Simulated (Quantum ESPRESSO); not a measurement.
# Band structure of WO₃

WO₃ in the cubic space group Pm3̄m, a = 3.806 Å. The bands below were computed with PBEsol and spin–orbit coupling in Quantum ESPRESSO (a plane-wave cutoff of 980 eV). Dots are the computed points. Zero is the top of the valence band.

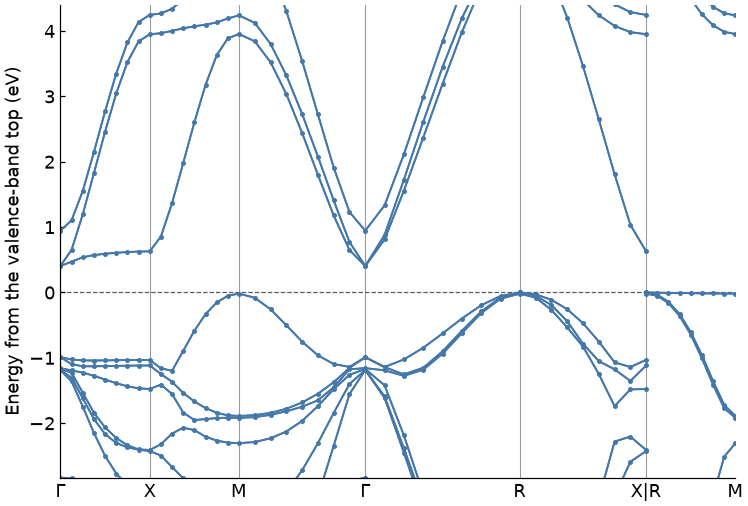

On the lines shown, the highest filled state is at R, the lowest empty one at Γ. The gap between them is 0.40 eV and indirect; the smallest vertical gap is 1.40 eV, at Γ. PBEsol as a rule gives too small a gap, so the measured one is probably larger. The run says nothing on whether this crystal structure is the stable one.

| point | highest filled (eV) | lowest empty (eV) | difference (eV) |
| --- | --- | --- | --- |
| Γ | −0.99 | 0.40 | 1.40 |
| X | −1.03 | 0.63 | 1.66 |
| M | −0.02 | 3.95 | 3.97 |
| R | 0.00 | 5.34 | 5.34 |

Some of these levels lie outside the frame of the plot.

Measured cost of this study's runs, whether or not they are used above (Quantum ESPRESSO's pw.x, PBEsol, spin-orbit, WO3, 4 atoms, cutoff 72 Ry), all on 4 MPI ranks of Arm Neoverse V1, shared host:

| run | k-mesh | wall time |
| --- | --- | --- |
| SCF | 6×6×6 | 39 s |
| bands at fixed density | – | 25 s |

Each time is that of one step. Some steps read the files of earlier runs, which need not all be listed here.

[This study's Quantum ESPRESSO runs used version 7.5.]
